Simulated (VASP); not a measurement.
# How the atoms of GeSe vibrate

GeSe (space group Pnma, No. 62), a = 10.778 Å, b = 3.851 Å and c = 4.306 Å. The arrows show how the atoms move in two of the vibrations at the zone centre; half a period later all arrows turn round. Modes computed with PBEsol+D3(BJ) in VASP, at the computed lattice constants.

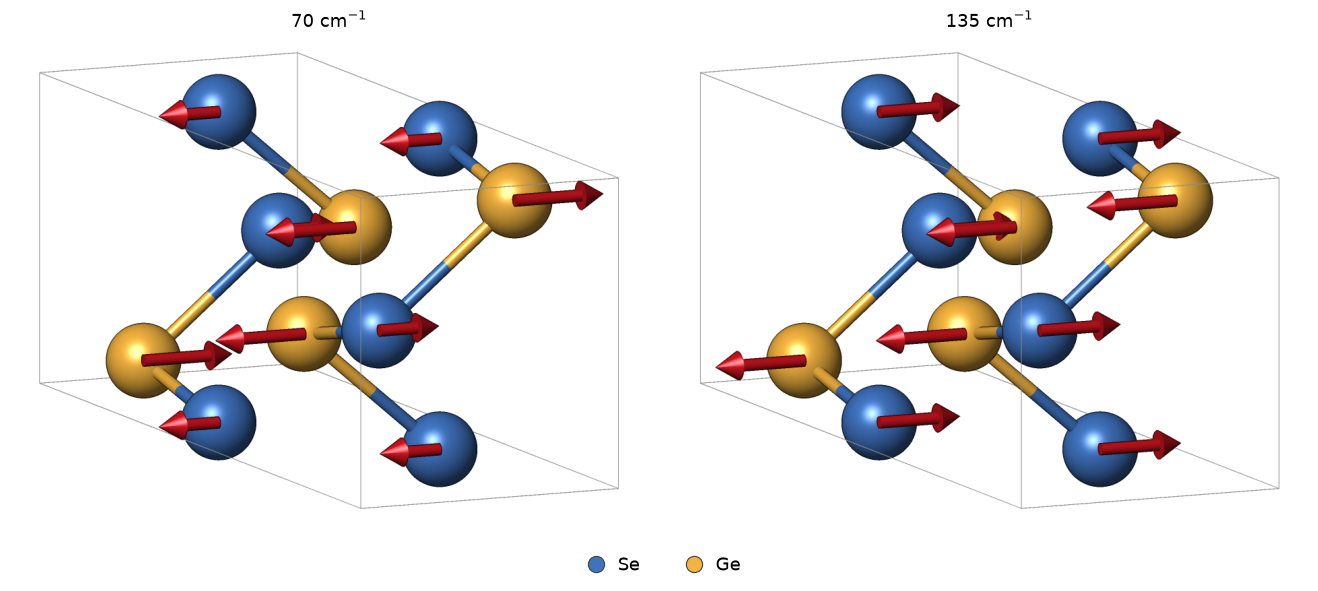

The mode at 70 cm⁻¹: Ge has 67 % of the kinetic energy. The mode at 135 cm⁻¹: Ge has 53 % of the kinetic energy.

The run (VASP, finite displacements, PBEsol+D3(BJ), GeSe, 8 atoms, k-mesh 2×6×6, cutoff 450 eV) took 6.9 min on 8 MPI ranks of AMD EPYC 7R43 (Zen 3), shared host.
